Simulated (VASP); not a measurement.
# Density of states of Cu₂O

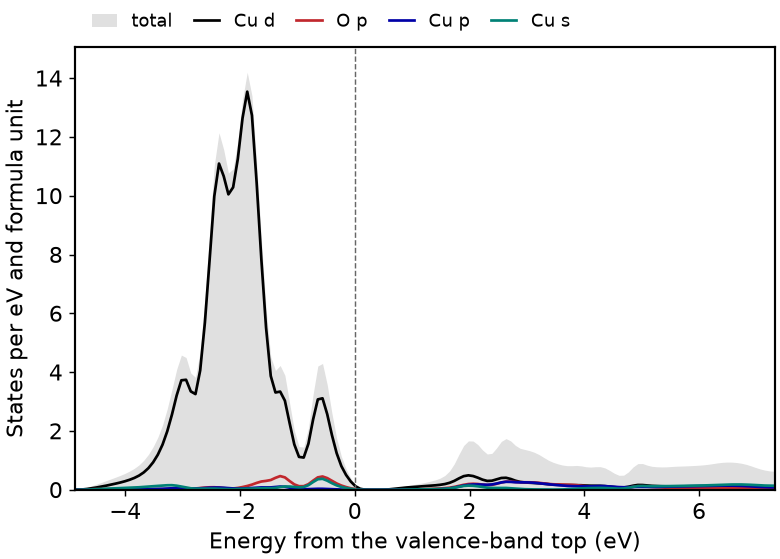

Cuprite (Cu₂O) (space group Pn3̄m, No. 224), with a = 4.233 Å. Computed with PBEsol in VASP (8 × 8 × 8 k-points). The curves are smoothed (Gaussian, σ = 0.1 eV). Projections count the spheres around the atoms, so they don't add up to the total; percentages are shares of the projected part. Zero is the top of the valence band.

At the top of the valence band, within 1 eV of its edge, the states are mostly Cu d (79 %) with O p (11 %). The gap is 0.5 eV wide. The tallest filled peak in the plot stands near −1.9 eV and is nearly all Cu d (98 %).

PBEsol as a rule gives too small a gap.

The run (VASP, SCF and DOS, PBEsol, Cu2O, 6 atoms, k-mesh 8×8×8, cutoff 520 eV) took 13 s on 4 MPI ranks of Intel Xeon 6975P-C (Granite Rapids), shared host.
